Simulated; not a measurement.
# W_Al in AlN (F-43m): charge-transition levels and formation energies, part 2 of 2

Aim: at which Fermi levels does W_Al in AlN (F-43m) change its charge? The model is a cell of 54 host atoms with 1 Al taken out and 1 W put in.

Place-levels on r2SCAN runs: charge-transition levels and formation energies with image-charge correction and potential alignment at the atomic sites; PAW set soft_1.

So far: The structure; What was run first.

**3. Levels against the band edges, r2SCAN**

A charged cell interacts with its images and the background, and its potential has another zero than the host's. place-levels removes the first by a point-charge model, screened by the static dielectric constant since the ions have relaxed around the charge, and the second by comparing potentials at atoms far from the defect.

The host is a run of the defect-free crystal in the same cutoffs, grids and k-points, so that basis and sampling errors cancel in part in the differences. The host is run in a cell of 2 atoms on a matching mesh. Its band edges are searched through the zone by a band path, so the gap is smaller than, or equal to, that on the mesh. Chemical potentials are energies per atom of Al (fcc) and W (bcc), run with the same functional and cutoff.

levels.point.yaml reads:

```yaml
host:
  run: host.point.run
states: [qm1.point.run, qm1_M4.point.run, qm1_M2.point.run, q0_M1.point.run, q0_M3.point.run, qp1.point.run, qp1_M2.point.run, qp2_M1.point.run]
geometry_from:
  qm1.point.run: qm1.relax.run
  qm1_M4.point.run: qm1_M4.relax.run
  qm1_M2.point.run: qm1_M2.relax.run
  q0_M1.point.run: q0_M1.relax.run
  q0_M3.point.run: q0_M3.relax.run
  qp1.point.run: qp1.relax.run
  qp1_M2.point.run: qp1_M2.relax.run
  qp2_M1.point.run: qp2_M1.relax.run
  host.point.run: host.relax.run
chemical_potentials:
  Al:
    energy: -540.418346
    dataset: <sha256 of the dataset>
  W:
    energy: -10398.256653
    dataset: <sha256 of the dataset>
epsilon: 4.64
static_epsilon: 8.51
vertical:
  - { from: qm1.point.run, to: qm1.point_neutral.run }
  - { from: qm1_M4.point.run, to: qm1_M4.point_neutral.run }
  - { from: qm1_M2.point.run, to: qm1_M2.point_neutral.run }
  - { from: qp1.point.run, to: qp1.point_neutral.run }
  - { from: qp1_M2.point.run, to: qp1_M2.point_neutral.run }
  - { from: qp2_M1.point.run, to: qp2_M1.point_neutral.run }
```

On the command line:

```
> dft place-levels levels.point.yaml -- --threads 4 --pin off --max-ram 7536MiB
```

Log:

```text
[... repeated set-up lines and file paths are left out, and long positions are rounded to six places ...]
(+2/+1) 1.972 eV above the valence edge, 1.946 eV under the conduction edge
(+1/0) 3.137 eV above the valence edge, 0.781 eV under the conduction edge
(0/-1) 4.003 eV above the valence edge, in the conduction band
formation energy of charge +2: +1.297 eV with the Fermi level at the valence edge
formation energy of charge +1: +3.269 eV with the Fermi level at the valence edge
formation energy of charge 0: +6.406 eV with the Fermi level at the valence edge
formation energy of charge -1: +10.409 eV with the Fermi level at the valence edge
vertical -1 to 0: no energy, since no alignment is typed
  the change from vertical[0].from (qm1.point.run) to vertical[0].to (qm1.point_neutral.run): by its potential at epsilon 4.64 it stands at 0.348 0.677 0.682, with an rms radius of about 2.4 Å (1.3 1.5 1.3 Å across the planes of the cell's vectors); [...]
vertical -1 to 0: no energy, since no alignment is typed
  the change from vertical[1].from (qm1_M4.point.run) to vertical[1].to (qm1_M4.point_neutral.run): by its potential at epsilon 4.64 it stands at 0.275 0.608 0.700, with an rms radius of about 1.8 Å (1.1 1.1 0.7 Å across the planes of the cell's vectors); [...]
vertical -1 to 0: no energy, since no alignment is typed
  the change from vertical[2].from (qm1_M2.point.run) to vertical[2].to (qm1_M2.point_neutral.run): by its potential at epsilon 4.64 it stands at 0.350 0.631 0.791, with an rms radius of about 2.2 Å (1.1 1.2 1.4 Å across the planes of the cell's vectors); [...]
vertical +1 to 0: no energy, since no alignment is typed
  the change from vertical[3].from (qp1.point.run) to vertical[3].to (qp1.point_neutral.run): by its potential at epsilon 4.64 it stands at 0.321 0.715 0.754, with an rms radius of about 2.0 Å (1.3 0.9 1.1 Å across the planes of the cell's vectors); [...]
vertical +1 to 0: no energy, since no alignment is typed
  the change from vertical[4].from (qp1_M2.point.run) to vertical[4].to (qp1_M2.point_neutral.run): by its potential at epsilon 4.64 it stands at 0.330 0.664 0.663, with an rms radius of about 2.9 Å (1.7 1.7 1.7 Å across the planes of the cell's vectors); [...]
vertical +2 to 0: no energy, since no alignment is typed
  the change from vertical[5].from (qp2_M1.point.run) to vertical[5].to (qp2_M1.point_neutral.run): by its potential at epsilon 4.64 it stands at 0.361 0.687 0.688, with an rms radius of about 2.5 Å (1.5 1.4 1.4 Å across the planes of the cell's vectors); [...]
  edges by r2scan, gap 3.918 eV; the host is sampled to repeats of 18.54 Å
  the defect's cells are sampled to repeats of 18.54 Å, like sampling
  charge +2: -34937.7774 eV with its correction of +1.974 eV, at epsilon 8.51, aligned at sites: +0.3950 eV, mean over 19 atomic sites at or beyond 4.63 Å from the host's site at [0.3332, 0.6666, 0.6666] by the defect at [0.3333, 0.6667, 0.6667], with [...]
  charge +1: -34929.1045 eV with its correction of +0.706 eV, at epsilon 8.51, aligned at sites: +0.4099 eV, mean over 19 atomic sites at or beyond 4.63 Å from the host's site at [0.3332, 0.6666, 0.6666] by the defect at [0.3333, 0.6667, 0.6667], with [...]
  charge 0: +0.000 eV for its dipole among its images, +0.000 omitted
  charge -1: -34908.5633 eV with its correction of -0.210 eV, at epsilon 8.51, aligned at sites: +0.5063 eV, mean over 19 atomic sites at or beyond 4.63 Å from the host's site at [0.3332, 0.6666, 0.6666] by the defect at [0.3333, 0.6667, 0.6667], with [...]
  charge +1: states[5] (qp1.point.run) stands 0.590 eV higher, with a moment of 0.00 μB against 2.00
  charge 0: states[3] (q0_M1.point.run) stands 0.219 eV higher, with a moment of 1.00 μB against 3.00
  charge -1: states[2] (qm1_M2.point.run) stands 0.098 eV higher, with a moment of 2.00 μB against 4.00
  charge -1: states[0] (qm1.point.run) stands 0.410 eV higher, with a moment of 0.00 μB against 4.00
  of states[7] (qp2_M1.point.run): it parts from the run at its places by a charge that spreads by about 1.5 Å along one vector (1.3 Å or more is wide), by its potential at epsilon 4.64, taken for that of held ions (one typed too small widens it), where the [...]
  of states[6] (qp1_M2.point.run): it parts from the run at its places by a charge that spreads by about 1.7 Å along one vector (1.3 Å or more is wide), by its potential at epsilon 4.64, taken for that of held ions (one typed too small widens it), where the [...]
  of states[4] (q0_M3.point.run): its alignment with the host at atomic sites is doubtful: the mean over the far sites moves by +0.0756 eV from their farther parts to their nearer, more than 0.05 eV. [...]
  of states[1] (qm1_M4.point.run): its alignment with the host at atomic sites is doubtful: the mean over the far sites moves by +0.1901 eV from their farther parts to their nearer, more than 0.05 eV. [...]
  of states[3] (q0_M1.point.run): its alignment with the host at atomic sites is doubtful: the mean over the far sites moves by +0.0651 eV from their farther parts to their nearer, more than 0.05 eV. [...]
  of states[2] (qm1_M2.point.run): it parts from the run at its places by a charge that spreads by about 1.4 Å along one vector (1.3 Å or more is wide), by its potential at epsilon 4.64, taken for that of held ions (one typed too small widens it), where the [...]
  of states[0] (qm1.point.run): it parts from the run at its places by a charge that spreads by about 1.5 Å along one vector (1.3 Å or more is wide), by its potential at epsilon 4.64, taken for that of held ions (one typed too small widens it), where the cell [...]
  of vertical[0].from (qm1.point.run): it parts from the run at its places by a charge that spreads by about 1.5 Å along one vector (1.3 Å or more is wide), by its potential at epsilon 4.64, taken for that of held ions (one typed too small widens it), where [...]
  of vertical[0].to (qm1.point_neutral.run): stability_check_not_made
  of vertical[1].from (qm1_M4.point.run): stability_check_not_made
  of vertical[1].to (qm1_M4.point_neutral.run): stability_check_not_made
  of vertical[2].from (qm1_M2.point.run): stability_check_not_made; [...]
  of vertical[2].to (qm1_M2.point_neutral.run): stability_check_not_made
  of vertical[3].to (qp1.point_neutral.run): stability_check_not_made
  of vertical[4].from (qp1_M2.point.run): stability_check_not_made; [...]
  of vertical[4].to (qp1_M2.point_neutral.run): its moments are held at its close (magnetization.spin_locking), by a field of 0.177 eV a Bohr magneton, and its energy and levels are of the state that this holds: a run that lets them go can end lower; [...]
  of vertical[5].from (qp2_M1.point.run): stability_check_not_made; [...]
  of vertical[5].to (qp2_M1.point_neutral.run): its moments are held at its close (magnetization.spin_locking), by a field of 0.285 eV a Bohr magneton, and its energy and levels are of the state that this holds: a run that lets them go can end lower; [...]
```

Run time: 0.87 s. Hardware: 4 threads of Arm Neoverse V1, shared host.

Levels between the charges placed, in eV above the valence top:

```csv
,gap (eV),(+2/+1),(+1/0),(0/−1)
r2SCAN,3.92,1.97,3.14,4.00
```

Corrections by state:

```csv
charge,moment (μB),image terms and alignment (eV),band filling (eV),ε used,"over the lowest of its charge, as the program ranks them, band filling apart (eV)"
+2,1.0,1.974,-,8.51,0.000
+1,2.0,0.706,-,8.51,0.000
0,3.0,0.000,-,-,0.000
−1,4.0,-0.210,-,8.51,0.000
+1,0.0,0.718,-,8.51,0.590
0,1.0,0.000,-,-,0.219
−1,2.0,-0.210,-,8.51,0.098
−1,0.0,-0.209,-,8.51,0.410
```

The charged structures listed were also run neutral, and place-levels reads from each pair, by the potential or the spins, how wide the charge is by which they differ; that can be the carrier of either run.

```
charge  rms radius (Å)  spread where it is widest against the cell (Å)  wide from (Å)  reading
    +2             2.5                                            1.45           1.31     wide
    +1             2.9                                            1.69           1.31     wide
    −1             1.8                                            1.13           1.31   narrow
```

The neutral runs of these pairs need not share the spin of the lowest neutral state, and very wide values only mean spread over the cell.

From the program's caveats on the states, each cut to its opening words:

- charge +2 (1 μB), −1: it parts from the run at its places by a charge that spreads by about 1.5 Å along one vector (1.3 Å or more is wide), by its potential at epsilon 4.64, taken [...]
- charge +2 (1 μB): its alignment with the host at atomic sites is doubtful: the mean over the far sites moves by -0.1422 eV from their farther parts to their nearer, more than [...]
- charge +2 (1 μB), +1 (2 μB), 0 (3 μB), −1 (4 μB), 0 (1 μB), −1 (2 μB): flagged: stability check not made
- charge +1 (2 μB): it parts from the run at its places by a charge that spreads by about 1.7 Å along one vector (1.3 Å or more is wide), by its potential at epsilon 4.64, taken [...]
- charge 0 (3 μB): its alignment with the host at atomic sites is doubtful: the mean over the far sites moves by +0.0756 eV from their farther parts to their nearer, more than [...]
- charge −1 (4 μB): its alignment with the host at atomic sites is doubtful: the mean over the far sites moves by +0.1901 eV from their farther parts to their nearer, more than [...]
- charge 0 (1 μB): its alignment with the host at atomic sites is doubtful: the mean over the far sites moves by +0.0651 eV from their farther parts to their nearer, more than [...]
- charge −1 (2 μB): it parts from the run at its places by a charge that spreads by about 1.4 Å along one vector (1.3 Å or more is wide), by its potential at epsilon 4.64, taken [...]
- charge −1 (2 μB): its alignment with the host at atomic sites is doubtful: the mean over the far sites moves by +0.1558 eV from their farther parts to their nearer, more than [...]
- charge −1: its alignment with the host at atomic sites is doubtful: the mean over the far sites moves by +0.1344 eV from their farther parts to their nearer, more than [...]

Chemical potentials of the elements' reference phases, run alike. Formation energies (elemental references), with the Fermi level at the valence top and at the conduction bottom (gap 3.92 eV):

| charge | at valence top (eV) | at conduction bottom (eV) | correction included (eV) |
| --- | --- | --- | --- |
| +2 | 1.30 | 9.13 | 1.97 |
| +1 | 3.27 | 7.19 | 0.71 |
| 0 | 6.41 | 6.41 | 0.00 |
| −1 | 10.41 | 6.49 | -0.21 |

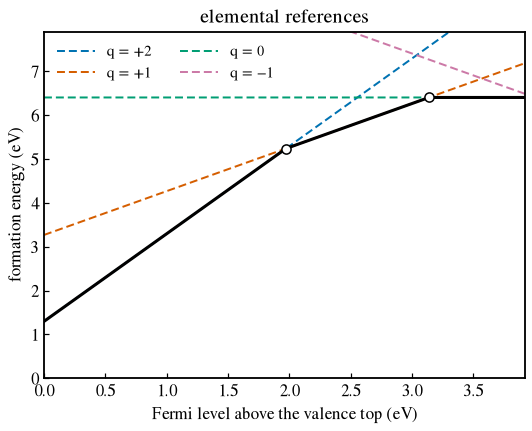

Formation energy against Fermi level; the thick line follows the lowest charge state and circles mark the transition levels.

Charge transition levels, in eV, zero at the valence-band top of the host:

```csv
,conduction bottom,valence top
W_Al,3.92,0.00
```

|  | level | energy (eV) |
| --- | --- | --- |
| W_Al | (+2/+1) | 1.97 |
| W_Al | (+1/0) | 3.14 |
| W_Al | (0/−1) | 4.00 |

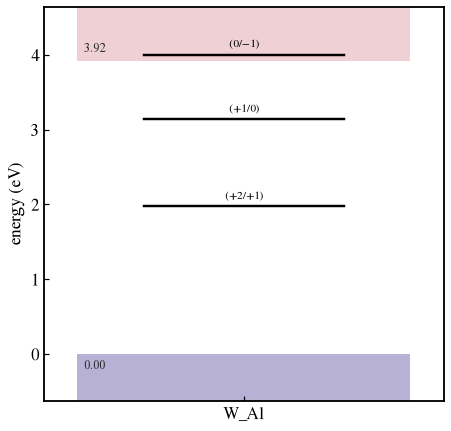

Charge transition levels. Shaded: valence and conduction bands.

**4. Effect of the sampling**

The relaxations' own energies give the levels at their sampling, for comparison.

levels.relax_mesh.yaml reads:

```yaml
host:
  run: host.relax.run
states: [qm1.relax.run, qm1_M4.relax.run, qm1_M2.relax.run, q0_M1.relax.run, q0_M3.relax.run, qp1.relax.run, qp1_M2.relax.run, qp2_M1.relax.run]
chemical_potentials:
  Al:
    energy: -540.418346
    dataset: <sha256 of the dataset>
  W:
    energy: -10398.256653
    dataset: <sha256 of the dataset>
```

On the command line:

```
> dft place-levels levels.relax_mesh.yaml -- --threads 4 --pin off --max-ram 7536MiB
```

Log:

```text
(+2/+1) 1.880 eV above the valence edge, 1.990 eV under the conduction edge
(+1/0) 3.128 eV above the valence edge, 0.742 eV under the conduction edge
(0/-1) 4.056 eV above the valence edge, in the conduction band
formation energy of charge +2: +0.969 eV with the Fermi level at the valence edge
formation energy of charge +1: +2.850 eV with the Fermi level at the valence edge
formation energy of charge 0: +5.977 eV with the Fermi level at the valence edge
formation energy of charge -1: +10.033 eV with the Fermi level at the valence edge
  edges by r2scan, gap 3.870 eV; the host is sampled to repeats of 9.27 Å
[... the lines on each state left out ...]
```

Elapsed: 0.23 s, on 4 threads.

Levels between neighbouring charges, in eV above the valence top:

```csv
,gap (eV),(+2/+1),(+1/0),(0/−1)
"one point at (¼, ¼, ¼)",3.87,1.88,3.13,4.06
a 2×2×2 shifted mesh,3.92,1.97,3.14,4.00
```

Going from one point at (¼, ¼, ¼) to a 2×2×2 shifted mesh moves the levels that carry no band-filling term by up to 0.09 eV and formation energies against the elements by up to 0.43 eV.

**5. Outcome**

| Property | Result |
| --- | --- |
| gap of the host | 3.92 eV (r2SCAN) |
| level (plus 2/plus 1) | 1.97 eV above the valence top |
| level (plus 1/0) | 3.14 eV above the valence top |
| level (0/minus 1) | 4.00 eV above the valence top, past the conduction bottom |
| lowest of the charges placed, just above the valence top (0.02 eV) | +2 |
| lowest of the charges placed, just below the conduction bottom (0.02 eV) | 0 |
| lowest formation energy at mid-gap of the charges run, elemental references | 5.21 eV |

In words: Of the charges placed (−1, 0, +1 and +2), the lowest changes at 1.97 eV (+2/+1) and 3.14 eV (+1/0) above the valence top, in a gap of 3.92 eV. (0/−1) lies 0.08 eV from a band edge, less than the doubt on such levels. Charges above +2 were not placed, so these runs say nothing of levels that involve them. States placed: +2 at 1 μB; +1 at 2 μB and 0 μB; 0 at 3 μB and 1 μB; −1 at 4 μB, 2 μB and 0 μB. Other spin states or structures, where not listed, weren't placed. Corrections reach 2.0 eV, so the cell is small for these charges and their levels are rough. W is taken at its element; compounds, which aren't counted here, bound the chemical potentials and would shift these formation energies. Going from one point at (¼, ¼, ¼) to a 2×2×2 shifted mesh moves the levels that carry no band-filling term by up to 0.09 eV and formation energies against the elements by up to 0.43 eV. The program doubts the alignment of potentials for at least one state, a sign that the cell is small. Keep in mind: r2SCAN makes the gap too small and tends to spread out bound carriers; where a gas molecule sets a chemical potential or the host's formation energy, its binding is uncorrected; spin–orbit coupling, which can matter with heavy atoms, is left out; force components of up to 0.58 eV/Å remain in a run at the final settings.

[Logs are printed without paths, hosts, clocks, repeated set-up lines and the standing remarks that a program may print on its own settings, such as how far it seeks lower states.]

[Hosts, paths, dates, database ids (printed as entryN), source tags and the programs' standing remarks are cut or masked in the printed files.]

[Where a table of states has a column of steps, it counts the stored structures, which are thinned; the runs took as many ionic steps or more.]

[A defect's name tells the site on which it was built; relaxed atoms can leave that site.]

[For some hosts the program warned that the k-mesh of the response run may be too coarse for force constants and the static dielectric constant; such warnings are not shown here.]
